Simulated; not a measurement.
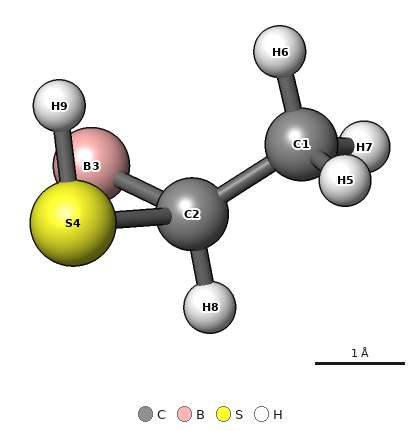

The structure as given in the input (ball-and-stick view, seen at a tilt; atoms are numbered from 1 in the order of the input). Bond lengths as drawn: B–C 1.55 Å, C–C 1.51 Å, C–H 1.09 to 1.10 Å, C–S 1.84 Å and H–S 1.35 Å.

## Single-point calculation of C₂H₅BS

- system: C₂H₅BS
- method: RKS B3LYP-D4/def2-TZVPP

The geometry comes from this level: PBE0-D4/def2-TZVP.

**Input file**
```yaml
crystal:
  periodic: [false, false, false]
  atoms:
    - {symbol: C, position_ang: [0.078648, 1.031276, 0.020097]}
    - {symbol: C, position_ang: [-0.023114, -0.371909, -0.522930]}
    - {symbol: B, position_ang: [-1.322991, -1.219340, -0.483707]}
    - {symbol: S, position_ang: [0.640219, -1.735282, 0.517672]}
    - {symbol: H, position_ang: [1.114887, 1.318140, 0.207940]}
    - {symbol: H, position_ang: [-0.480356, 1.131536, 0.952913]}
    - {symbol: H, position_ang: [-0.352269, 1.729690, -0.701658]}
    - {symbol: H, position_ang: [0.488765, -0.513552, -1.482138]}
    - {symbol: H, position_ang: [-0.072068, -1.460225, 1.626560]}
basis:
  gaussian: {orbitals: def2-TZVPP}
hamiltonian: {xc: {name: B3LYP}, dispersion: d4}
```

Machine: 2 threads of AMD EPYC, 23 GiB of memory available, shared host.

Launched with:
```bash
dft run in.yaml --threads 2 --pin off --events-out ev --progress --plain --max-ram 4352MiB
```

**Output**
```
Functional definition: B3LYP
  name "B3LYP"
  cite "Stephens, Devlin, Chabalowski & Frisch, J. Phys. Chem. 98, 11623 (1994) doi:10.1021/j100096a001"
  cite "Becke, Phys. Rev. A 38, 3098 (1988) doi:10.1103/PhysRevA.38.3098"
  cite "Lee, Yang & Parr, Phys. Rev. B 37, 785 (1988) doi:10.1103/PhysRevB.37.785"
  cite "Vosko, Wilk & Nusair, Can. J. Phys. 58, 1200 (1980) doi:10.1139/p80-159"
  parameter a0 = 0.2
  parameter ax = 0.72
  parameter ac = 0.81
  exchange = (1 - a0 - ax)*slater_x + ax*b88_x + a0*exact_x
  correlation = (1 - ac)*vwn_rpa_c + ac*lyp_c
1120 factors; their error is unknown
mean field evaluation 1: about -13656.9636 eV, gradient 6.2e1 eV
mean field evaluation 2: about -13643.8614 eV, gradient 9.0e1 eV
mean field evaluation 4: about -13665.8975 eV, gradient 6.1e0 eV
mean field evaluation 8: about -13665.9817 eV, gradient 4.6e-1 eV
mean field evaluation 16: about -13665.9820 eV, gradient 4.5e-5 eV
mean field -13665.98202342 eV, -502.2155762253 hartree, gradient 4.5e-5 eV, S^2 0.000000; 0 other end points of the search recorded, 0 dependent functions left out
reference -13665.98227676 eV, -502.2155855356 hartree; 19, 19 occupied and 186, 186 virtual orbitals, 1120 factors
Total energy: -13666.29352543 eV, -502.2270237131 hartree
```

**Results in brief**

| quantity | value |
| --- | --- |
| outcome | converged |
| total energy | −13666.2935 eV |
| mean-field energy | −13665.9823 eV |
| dispersion energy | −0.3112 eV |
| SCF solution under orbital rotations | stable |
| wall time | 2.4 s (CPU time 4.5 s) |
| peak memory | 0.34 GiB |
